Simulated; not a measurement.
**Charge state −1 of Sb_Al in AlN (F-43m)**

One charge state (−1) of a substitutional impurity in AlN (F-43m), run in a cell of 54 host atoms with 1 Al taken out and 1 Sb put in.

Calculated with an electronic-structure code; plane-wave PAW DFT, r2SCAN; relaxation and single points of a defect supercell at fixed charge in a uniform background.

## 1. Set-up

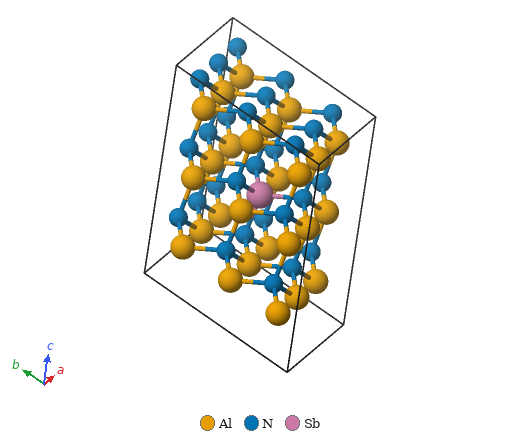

The starting structure, seen from a free direction (aluminium orange, nitrogen blue, antimony pink).

The cell holds 54 atoms: 26 Al, 27 N and 1 Sb. Its edges and angles: a = 9.269 Å, b = 9.269 Å, c = 9.269 Å, α = 60.0°, β = 60.0°, γ = 60.0°. It derives from AlN (space group F-43m). Nearest the centre at fractional (0.333, 0.667, 0.667): Sb35 at 0.00 Å, N34 at 1.89 Å, N30 at 1.89 Å, N18 at 1.89 Å, N36 at 1.89 Å, Al23 at 3.09 Å, Al31 at 3.09 Å, Al5 at 3.09 Å. The cell carries charge −1.

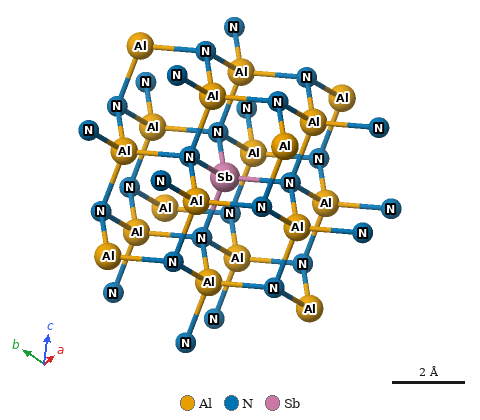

The atoms within 5 Å of the centre.

Coordinates:

```xyz
54
Lattice="0.0000 6.5542 6.5542 6.5542 0.0000 6.5542 6.5542 6.5542 0.0000" Properties=species:S:1:pos:R:3 pbc="T T T"
Al    0.0000    0.0000    0.0000
N     1.0924    1.0924    1.0924
Al    2.1847    2.1847    0.0000
N     3.2771    3.2771    1.0924
Al    4.3695    4.3695    0.0000
N     5.4618    5.4618    1.0924
Al    2.1847    0.0000    2.1847
N     3.2771    1.0924    3.2771
Al    4.3695    2.1847    2.1847
N     5.4618    3.2771    3.2771
Al    6.5542    4.3695    2.1847
N     7.6466    5.4618    3.2771
Al    4.3695    0.0000    4.3695
N     5.4618    1.0924    5.4618
Al    6.5542    2.1847    4.3695
N     7.6466    3.2771    5.4618
Al    8.7389    4.3695    4.3695
N     9.8313    5.4618    5.4618
Al    0.0000    2.1847    2.1847
N     1.0924    3.2771    3.2771
Al    2.1847    4.3695    2.1847
N     3.2771    5.4618    3.2771
Al    4.3695    6.5542    2.1847
N     5.4618    7.6466    3.2771
Al    2.1847    2.1847    4.3695
N     3.2771    3.2771    5.4618
Al    4.3695    4.3695    4.3695
N     5.4618    5.4618    5.4618
Al    6.5542    6.5542    4.3695
N     7.6466    7.6466    5.4618
Al    4.3695    2.1847    6.5542
N     5.4618    3.2771    7.6466
Al    6.5542    4.3695    6.5542
N     7.6466    5.4618    7.6466
Sb    8.7389    6.5542    6.5542
N     9.8313    7.6466    7.6466
Al    0.0000    4.3695    4.3695
N     1.0924    5.4618    5.4618
Al    2.1847    6.5542    4.3695
N     3.2771    7.6466    5.4618
Al    4.3695    8.7389    4.3695
N     5.4618    9.8313    5.4618
Al    2.1847    4.3695    6.5542
N     3.2771    5.4618    7.6466
Al    4.3695    6.5542    6.5542
N     5.4618    7.6466    7.6466
Al    6.5542    8.7389    6.5542
N     7.6466    9.8313    7.6466
Al    4.3695    4.3695    8.7389
N     5.4618    5.4618    9.8313
Al    6.5542    6.5542    8.7389
N     7.6466    7.6466    9.8313
Al    8.7389    8.7389    8.7389
N     9.8313    9.8313    9.8313
```

Screening for the image-charge correction: ε∞ = 4.64, ε0 = 8.51, computed on the host (DFPT, PBEsol, on the r2SCAN cell), and a cell off the functional's own equilibrium shifts the ionic part.

The cell's shortest repeat is 9.3 Å.

The total moment is held at 1 μB.

## 2. Geometry, r2SCAN

Random displacements of about 0.05 Å break the site symmetry at the start, so that the relaxation can reach a distorted minimum if there is one. Forces are taken at one point at (¼, ¼, ¼). The cell holds 1 electron more than the neutral one, with a uniform background that keeps it neutral on the whole. The electron count is odd, so at least one spin is unpaired; this run locks the moment at 1 μB.

Contents of qm1_M1.relax/input.yaml:

```yaml
crystal:
  lattice:
    - [0.0, 6.55418986, 6.55418986]
    - [6.55418986, 0.0, 6.55418986]
    - [6.55418986, 6.55418986, 0.0]
  atoms:
    - { symbol: Al, position: [0.0, 0.0, 0.0] }
    - { symbol: "N", position: [0.08333333, 0.08333333, 0.08333333] }
    - { symbol: Al, position: [0.0, 0.0, 0.33333333] }
    - { symbol: "N", position: [0.08333333, 0.08333333, 0.41666667] }
    - { symbol: Al, position: [0.0, 0.0, 0.66666667] }
    - { symbol: "N", position: [0.08333333, 0.08333333, 0.75] }
    - { symbol: Al, position: [0.0, 0.33333333, 0.0] }
    - { symbol: "N", position: [0.08333333, 0.41666667, 0.08333333] }
    - { symbol: Al, position: [0.0, 0.33333333, 0.33333333] }
    - { symbol: "N", position: [0.08333333, 0.41666667, 0.41666667] }
    - { symbol: Al, position: [0.0, 0.33333333, 0.66666667] }
    - { symbol: "N", position: [0.08333333, 0.41666667, 0.75] }
    - { symbol: Al, position: [0.0, 0.66666667, 0.0] }
    - { symbol: "N", position: [0.08333333, 0.75, 0.08333333] }
    - { symbol: Al, position: [0.0, 0.66666667, 0.33333333] }
    - { symbol: "N", position: [0.08333333, 0.75, 0.41666667] }
    - { symbol: Al, position: [0.0, 0.66666667, 0.66666667] }
    - { symbol: "N", position: [0.08333333, 0.75, 0.75] }
    - { symbol: Al, position: [0.33333333, 0.0, 0.0] }
    - { symbol: "N", position: [0.41666667, 0.08333333, 0.08333333] }
    - { symbol: Al, position: [0.33333333, 0.0, 0.33333333] }
    - { symbol: "N", position: [0.41666667, 0.08333333, 0.41666667] }
    - { symbol: Al, position: [0.33333333, 0.0, 0.66666667] }
    - { symbol: "N", position: [0.41666667, 0.08333333, 0.75] }
    - { symbol: Al, position: [0.33333333, 0.33333333, 0.0] }
    - { symbol: "N", position: [0.41666667, 0.41666667, 0.08333333] }
    - { symbol: Al, position: [0.33333333, 0.33333333, 0.33333333] }
    - { symbol: "N", position: [0.41666667, 0.41666667, 0.41666667] }
    - { symbol: Al, position: [0.33333333, 0.33333333, 0.66666667] }
    - { symbol: "N", position: [0.41666667, 0.41666667, 0.75] }
    - { symbol: Al, position: [0.33333333, 0.66666667, 0.0] }
    - { symbol: "N", position: [0.41666667, 0.75, 0.08333333] }
    - { symbol: Al, position: [0.33333333, 0.66666667, 0.33333333] }
    - { symbol: "N", position: [0.41666667, 0.75, 0.41666667] }
    - { symbol: Sb, position: [0.33333333, 0.66666667, 0.66666667] }
    - { symbol: "N", position: [0.41666667, 0.75, 0.75] }
    - { symbol: Al, position: [0.66666667, 0.0, 0.0] }
    - { symbol: "N", position: [0.75, 0.08333333, 0.08333333] }
    - { symbol: Al, position: [0.66666667, 0.0, 0.33333333] }
    - { symbol: "N", position: [0.75, 0.08333333, 0.41666667] }
    - { symbol: Al, position: [0.66666667, 0.0, 0.66666667] }
    - { symbol: "N", position: [0.75, 0.08333333, 0.75] }
    - { symbol: Al, position: [0.66666667, 0.33333333, 0.0] }
    - { symbol: "N", position: [0.75, 0.41666667, 0.08333333] }
    - { symbol: Al, position: [0.66666667, 0.33333333, 0.33333333] }
    - { symbol: "N", position: [0.75, 0.41666667, 0.41666667] }
    - { symbol: Al, position: [0.66666667, 0.33333333, 0.66666667] }
    - { symbol: "N", position: [0.75, 0.41666667, 0.75] }
    - { symbol: Al, position: [0.66666667, 0.66666667, 0.0] }
    - { symbol: "N", position: [0.75, 0.75, 0.08333333] }
    - { symbol: Al, position: [0.66666667, 0.66666667, 0.33333333] }
    - { symbol: "N", position: [0.75, 0.75, 0.41666667] }
    - { symbol: Al, position: [0.66666667, 0.66666667, 0.66666667] }
    - { symbol: "N", position: [0.75, 0.75, 0.75] }
  host:
    repeats: [3, 3, 3]
    atoms:
      - { symbol: Al, position: [0.0, 0.0, 0.0] }
      - { symbol: "N", position: [0.25, 0.25, 0.25] }
total_charge: -1
basis:
  ecutwfc: 500
  xc_grid: 2
hamiltonian:
  xc: r2scan
  pseudopotentials: { kind: paw, paw: { folder: soft_1 } }
kpoints:
  mp_grid: { grid: [1, 1, 1], shift: [0.25, 0.25, 0.25] }
magnetization:
  spin_polarized: true
  initial_magnetization: 1
  spin_locking: { lock_magnetization: hard }
scf:
  occupations: { method: fixed }
  max_iter: 100
output:
  forces: true
  charged_corrections:
    epsilon: 4.64
    static_epsilon: 8.51
    defect_position: [0.333333, 0.666667, 0.666667]
relax:
  f_tol: 0.02
  max_steps: 80
  random_displacement: { amplitude: 0.05, seed: 109 }
checkpoint:
  write: "../qm1_M1.relax.run"
  compress: false
  write_wavefunctions: true
  write_every: 100000
```

On the command line:

```
dft run input.yaml --threads 4 --pin off --max-ram 7536MiB --backend cpu --events-out ev --progress --plain --runs-dir out
```

Numbers of over 12 decimals in the logs are rounded to 6 here.

Log:

```text
[... repeated set-up lines and file paths are left out, and long positions are rounded to six places ...]
Warning: This run holds its total moment fixed (magnetization.spin_locking.lock_magnetization: hard) and mixes its density by anderson or broyden (scf.mixing.algorithm, typed or taken by auto). [...]
Engine: dft, aarch64-unknown-linux-gnu
Pseudopotentials: kind: paw
Pseudopotential: Al, paw, valence charge 3, recommended cutoff 500 eV (meta_gga), soft_1/Al.paw
Pseudopotential: N, paw, valence charge 5, recommended cutoff 500 eV (meta_gga), soft_1/N.paw
Pseudopotential: Sb, paw, valence charge 15, recommended cutoff 500 eV (meta_gga), soft_1/Sb.paw
Functional definition: r2SCAN
  parameter k0 = 0.174
  parameter k1 = 0.065
  parameter a1 = 4.9479
  exchange = r2scan_x(k0 = k0, k1 = k1, a1 = a1)
  correlation = r2scan_c
Crystal: 54 atoms, lattice volume = 563.102 Å³
Basis set: ecut = 500 eV, 14331 PW (Γ), exchange–correlation on 144×144×144 points (8 copies of the dense FFT grid, shifted against one another)
Bands: 169, of which v1, the nominal top of the filled ones, is band 115 counted from 1 (114 counted from 0)
Symmetry: 1 space group operations
k-points: 1
Non-local potential: Al, projectors of the file, l = 0: 2, l = 1: 2, l = 2: 1
Non-local potential: N, projectors of the file, l = 0: 2, l = 1: 2, l = 2: 1
Non-local potential: Sb, projectors of the file, l = 0: 2, l = 1: 2, l = 2: 2, l = 3: 1
PAW form: soft (Blöchl's): semilocal exchange-correlation on the pseudo side does not see the compensation charge
PAW frozen core: Al, regenerated for the run's functional (the file was generated under x = pbe(κ = 0.804, μ = 0.219515), c = pbe(β = 0.066725))
PAW frozen core: N, regenerated for the run's functional (the file was generated under x = pbe(κ = 0.804, μ = 0.219515), c = pbe(β = 0.066725))
PAW frozen core: Sb, regenerated for the run's functional (the file was generated under x = pbe(κ = 0.804, μ = 0.219515), c = pbe(β = 0.066725))
PAW one-centre angular grid: Al, 302 points (default); XC on 160 Gauss nodes
PAW one-centre angular grid: N, 302 points (default); XC on 160 Gauss nodes
PAW one-centre angular grid: Sb, 590 points (default); XC on 160 Gauss nodes
Initial density: superposition of atomic densities (chi_scale 0.1, normalization cell, long waves kept (reshape's long-wave potential 0.02 eV rms))
Starting moments: Σ|m| = 1 μB on 54 of 54 sites
Initial wavefunctions: pseudopotential atomic-orbital guess
Functional: x = r2scan, c = r2scan; τ floored in thin density (d = 2e-4 eV/Å³)
SCF iter   1: F=—  HF=-31027.880048 eV  |F-HF|=—  |Δ(HF+E_count)|=         —  Δρ=6.70e-2 (↑6.55e-2 ↓6.70e-2)  dr2=1.25e2  dr2_τ=3.66e0  dr2_m=1.06e-2  M=1.000 μB ∫|m|=1.001 μB  β_m=1.20  ethr=3.10e-3  ⟨swp⟩=5.0  Hψ=1125  notcnv=0  defer=102
preconditioner: auto → Resta (q_TF=auto, 2.348 Å⁻¹)  ε∞=3.3  [insulator: Δε(μ)=0.095 eV  Ē_g=15.285 eV  n_scr=136 (ndim 8)  ℏωp=23.2 eV  f_vac=0.000  ε∞_Penn≈3.3]
spin=Collinear: Resta preconditioning applied to the charge; magnetization (m = ρ↑ − ρ↓) channel mixes plain (no charge-response kernel on spin).
SCF iter   2: F=—  HF=-31003.822971 eV  |F-HF|=—  |Δ(HF+E_count)|=    2.41e1  Δρ=3.46e-2 (↑3.45e-2 ↓3.46e-2)  dr2=3.36e1  dr2_τ=2.68e-1  dr2_m=9.42e-4  M=1.000 μB ∫|m|=1.117 μB  β_m=1.20  ethr=3.10e-3  ⟨swp⟩=3.0  Hψ=596  notcnv=0  defer=104  κ⁻¹=1.0e0(r=1)
SCF iter   3: F=—  HF=-30999.747655 eV  |F-HF|=—  |Δ(HF+E_count)|=    4.08e0  Δρ=1.75e-2 (↑1.75e-2 ↓1.74e-2)  dr2=4.11e0  dr2_τ=4.45e-2  dr2_m=2.28e-3  M=1.000 μB ∫|m|=1.301 μB  β_m=1.20  ethr=3.10e-3  ⟨swp⟩=3.0  Hψ=593  notcnv=0  defer=104  κ⁻¹=5.9e-2(r=2)
SCF iter   4: F=—  HF=-31000.192702 eV  |F-HF|=—  |Δ(HF+E_count)|=   4.45e-1  Δρ=1.17e-2 (↑1.17e-2 ↓1.17e-2)  dr2=1.53e0  dr2_τ=2.21e-2  dr2_m=6.06e-3  M=1.000 μB ∫|m|=1.638 μB  β_m=1.20  ethr=1.80e-3  ⟨swp⟩=2.0  Hψ=306  notcnv=0  defer=104  κ⁻¹=6.0e-3(r=3)
SCF iter   5: F=—  HF=-31000.510990 eV  |F-HF|=—  |Δ(HF+E_count)|=   3.18e-1  Δρ=2.73e-3 (↑2.33e-3 ↓2.73e-3)  dr2=2.54e-1  dr2_τ=1.03e-3  dr2_m=1.54e-3  M=1.000 μB ∫|m|=2.465 μB  β_m=1.20  ethr=6.70e-4  ⟨swp⟩=3.0  Hψ=473  notcnv=0  defer=105  κ⁻¹=3.6e-4(r=4)
SCF iter   6: F=—  HF=-31000.505144 eV  |F-HF|=—  |Δ(HF+E_count)|=   5.85e-3  Δρ=2.36e-3 (↑2.05e-3 ↓2.36e-3)  dr2=1.97e-1  dr2_τ=6.71e-4  dr2_m=7.27e-4  M=1.000 μB ∫|m|=2.465 μB  β_m=1.20  ethr=1.11e-4  ⟨swp⟩=2.0  Hψ=358  notcnv=0  defer=105  κ⁻¹=7.5e-5(r=5)
SCF iter   7: F=—  HF=-31000.492515 eV  |F-HF|=—  |Δ(HF+E_count)|=   1.26e-2  Δρ=9.39e-4 (↑9.39e-4 ↓7.70e-4)  dr2=1.37e-2  dr2_τ=1.40e-4  dr2_m=1.22e-3  M=1.000 μB ∫|m|=2.412 μB  β_m=1.20  ethr=8.61e-5  ⟨swp⟩=3.0  Hψ=482  notcnv=0  defer=105  κ⁻¹=1.0e-5(r=6)
SCF iter   8: F=—  HF=-31000.496977 eV  |F-HF|=—  |Δ(HF+E_count)|=   4.46e-3  Δρ=5.11e-4 (↑5.11e-4 ↓4.78e-4)  dr2=5.72e-3  dr2_τ=4.16e-5  dr2_m=4.63e-5  M=1.000 μB ∫|m|=2.369 μB  β_m=1.20  ethr=5.99e-6  ⟨swp⟩=3.0  Hψ=479  notcnv=0  defer=105  κ⁻¹=1.0e-5(r=7)
SCF iter   9: F=—  HF=-31000.497273 eV  |F-HF|=—  |Δ(HF+E_count)|=   2.96e-4  Δρ=2.78e-4 (↑2.78e-4 ↓2.71e-4)  dr2=1.36e-3  dr2_τ=1.24e-5  dr2_m=6.74e-5  M=1.000 μB ∫|m|=2.349 μB  β_m=1.20  ethr=2.50e-6  ⟨swp⟩=3.0  Hψ=573  notcnv=0  defer=105  κ⁻¹=6.8e-6(r=8)
[...]
relax step  21: F+E_penalty+E_count = -31005.43517709 eV  Δ(F+E_penalty+E_count) = -8.123e-4 eV  max|allowed force component| = 2.379e-2 eV/Å  Δτ_max = 0.0114 Å  (9 SCF iters, accepted)
[...]
relax step  22: F+E_penalty+E_count = -31005.43532855 eV  Δ(F+E_penalty+E_count) = -1.515e-4 eV  max|allowed force component| = 1.530e-2 eV/Å  Δτ_max = 0.0052 Å  (8 SCF iters, accepted)
NSCF: frozen V_eff on 1 k-points
the band table was solved once a step of the walk had ended and its energy, with any forces and stress, was formed, with the checks that follow a solve (1897 applications of the Hamiltonian). They found nothing against the state; [...]
iter 1 solved again at ethr=3.60e-12 eV; its pass at ethr=3.10e-3 eV (dr2=8.25e-9 eV) is discarded
SCF iter   1: F=—  HF=-31005.435329 eV  |F-HF|=—  |Δ(HF+E_count)|=         —  Δρ=7.83e-7 (↑7.72e-7 ↓7.83e-7)  dr2=8.21e-9  dr2_τ=8.60e-11  dr2_m=6.31e-11  M=1.000 μB ∫|m|=1.187 μB  β_m=1.20  ethr=3.60e-12  ⟨swp⟩=1.0  Hψ=944  notcnv=0
SCF iter   2: F=-31005.435329 eV  HF=-31005.435329 eV  |F-HF|=3.44e-9  |Δ(HF+E_count)|=   3.22e-9  Δρ=5.78e-7 (↑5.78e-7 ↓5.77e-7)  dr2=4.39e-9  dr2_τ=4.48e-11  dr2_m=4.02e-12  M=1.000 μB ∫|m|=1.187 μB  ethr=3.58e-12  ⟨swp⟩=3.0  Hψ=659  notcnv=0
SCF 23 converged in 2 iterations: F = -31005.435329 eV  dr2 = 4.39e-9
NSCF: frozen V_eff on 1 k-points
the band table was solved once a step of the walk had ended and its energy, with any forces and stress, was formed, with the checks that follow a solve (1294 applications of the Hamiltonian). They found nothing against the state; [...]
SCF converged after 2 iterations
Stability not checked: this state was not tested for a lower state beside it, because the mixer in use, unlike msr1, does not test its closes by its own steps (another_mixer; see scf.mixing.algorithm and scf.lower_state_search)
Magnetization: 1.0000 μB (115.0000 up, 114.0000 down)
Absolute magnetization: 1.1931 μB (∫|ρ↑−ρ↓|, with the PAW one-centre terms)
Spin contamination: 0.0083 ħ² per cell (⟨S²⟩ above its minimum at these occupations)
Per-site moments (μB) at R_I (Å): [(0.000347238, 0.771648), (0.000390118, 0.777685), (0.000520531, 0.777534), [... 51 left out ...]
Free energy (F): -31005.435329 eV
Harris-Foulkes:  -31005.435329 eV  (|F-HF|=3.44e-9)
Internal energy: -31005.435329 eV  (E = F + TS)
E sigma→0 (E₀):  -31005.435329 eV
Fermi energy:    10.474151 (↑ 10.474151, ↓ 10.092498) eV
--- Per-component energies (eV) ---
  E_band       = 211.418542
  E_kinetic    = 4439.457179
  E_local      = -7593.393999  (includes V_loc(G=0)·N_el)
  E_nonlocal   = 1564.521590
  E_hartree    = 2963.315446
  E_xc         = -2670.361115
  E_vxc        = -3267.228407  (∫ρ·V_xc dr)
  E_paw        = -20429.999538  (= ΣΔE_a)
  E_vpaw       = -1033.472100  (= ΣTr[D̂ρ^β])
  E_aug_tail   = -0.000107  (compensation charges beyond the density's cutoff)
  E_vtau       = 174.903666  (kinetic-family band-sum trace: ∫τ·v_τ [+ j·A + Jᵃ·Aᵃ] dr)
  E_ewald      = -9277.119781
  E_core_change = -1.855003  (= ΣΔE_core)
  E_smearing   = -0.000000  (= −TS)
  E_closure    = -0.000000  (closes the sum)
  E_deformation_potential = -17.560854  (in the stress; not in F)
  Σ components = -31005.435329   (vs F -31005.435329, Δ=0.00e0)
--- Forces (eV/Å), atoms counted from 1 ---
  atom   1  Al     0.00013827     0.00126697    -0.00326832
  atom   2  N      0.00074018     0.00132181    -0.00047718
  [... 2 atoms left out ...]
  atom   5  Al    -0.00573270     0.00506811    -0.00834968
  [... 7 atoms left out ...]
  atom  13  Al    -0.00289579    -0.00756149     0.00421894
  [... 4 atoms left out ...]
  atom  18  N      0.00552701    -0.00155517    -0.00168450
  [... 4 atoms left out ...]
  atom  23  Al     0.00395500    -0.00359489     0.00541609
  [... 6 atoms left out ...]
  atom  30  N     -0.00337553     0.00364463     0.00140183
  atom  31  Al     0.00431816     0.00389133    -0.00890119
  [... 2 atoms left out ...]
  atom  34  N      0.00461506     0.00417293     0.00529860
  atom  35  Sb     0.00590284    -0.00948560    -0.01525287
  atom  36  N     -0.00799517    -0.01032024     0.00517846
  [... 16 atoms left out ...]
  atom  53  Al    -0.00241960     0.00226018     0.00358047
  [... 1 atom left out ...]
  max |Σ_I F_I| component: 1.80e-2 eV/Å
--- Charged-cell corrections in eV (Makov–Payne, q = -1.000 e, ε = 8.510) ---
  F (periodic)     = -31005.435329  (uncorrected; the corrections below are reported, never added to it)
  E_corr1          = +0.295917  (monopole, q²α_M/2εL)
  F Makov-Payne    = -31005.139412  (F + E_corr1; no measured alignment; for a localised charge, not one spread in a band: unchecked)
  no potential alignment in this run, which stands beside a crystal: run the host's input off dft write-host-input, and read the two finished runs by dft place-levels (neither reads a slab, a wire or a sheet, whose cell leaves a vacuum)
--- Band table (eV) ---
  k-point 0 ↑: bands = ["-20.4598", "-20.4555", "-20.2899", "-20.2870", [... 161 left out ...] "18.7710", "18.7974", "18.8980", "19.0172"]
  k-point 0 ↓: bands = ["-20.4302", "-20.4120", "-20.2258", "-20.2133", [... 161 left out ...] "18.8326", "18.8762", "18.9428", "19.0372"]
--- Relaxed structure (22 steps of the walk, 19 accepted, 0 SCFs on fresh bases) ---
  F+E_penalty+E_count = -31005.43532855 eV   max|allowed force component| = 1.530e-2 eV/Å
  atoms:
    - { symbol: Al, position: [-0.000565, 0.001190, -0.001670] }
    - { symbol: N, position: [0.082737, 0.083556, 0.082823] }
    [... 2 atoms left out ...]
    - { symbol: Al, position: [-0.008363, 0.010906, 0.663443] }
    [... 7 atoms left out ...]
    - { symbol: Al, position: [0.000571, 0.666645, -0.000268] }
    [... 4 atoms left out ...]
    - { symbol: N, position: [0.030957, 0.778171, 0.757779] }
    [... 4 atoms left out ...]
    - { symbol: Al, position: [0.334415, 0.005423, 0.662075] }
    [... 6 atoms left out ...]
    - { symbol: N, position: [0.444720, 0.364232, 0.757902] }
    - { symbol: Al, position: [0.331254, 0.664738, -0.004562] }
    [... 2 atoms left out ...]
    - { symbol: N, position: [0.423148, 0.756627, 0.405443] }
    - { symbol: Sb, position: [0.308778, 0.642121, 0.709278] }
    - { symbol: N, position: [0.430270, 0.763722, 0.743984] }
    [... 16 atoms left out ...]
    - { symbol: Al, position: [0.671969, 0.667936, 0.662050] }
    [... 1 atom left out ...]
```

Run time: 7 min. Hardware: 4 threads of Arm Neoverse V1, shared host; peak memory 1.9 GiB.

[end of part 1 of 2]

[Logs are printed without paths, hosts, clocks, repeated set-up lines and the standing remarks that a program may print on its own settings, such as how far it seeks lower states.]

[Hosts, paths, dates, database ids (printed as entryN), source tags and the programs' standing remarks are cut or masked in the printed files.]

[A defect's name tells the site on which it was built; relaxed atoms can leave that site.]

[For some hosts the program warned that the k-mesh of the response run may be too coarse for force constants and the static dielectric constant; such warnings are not shown here.]
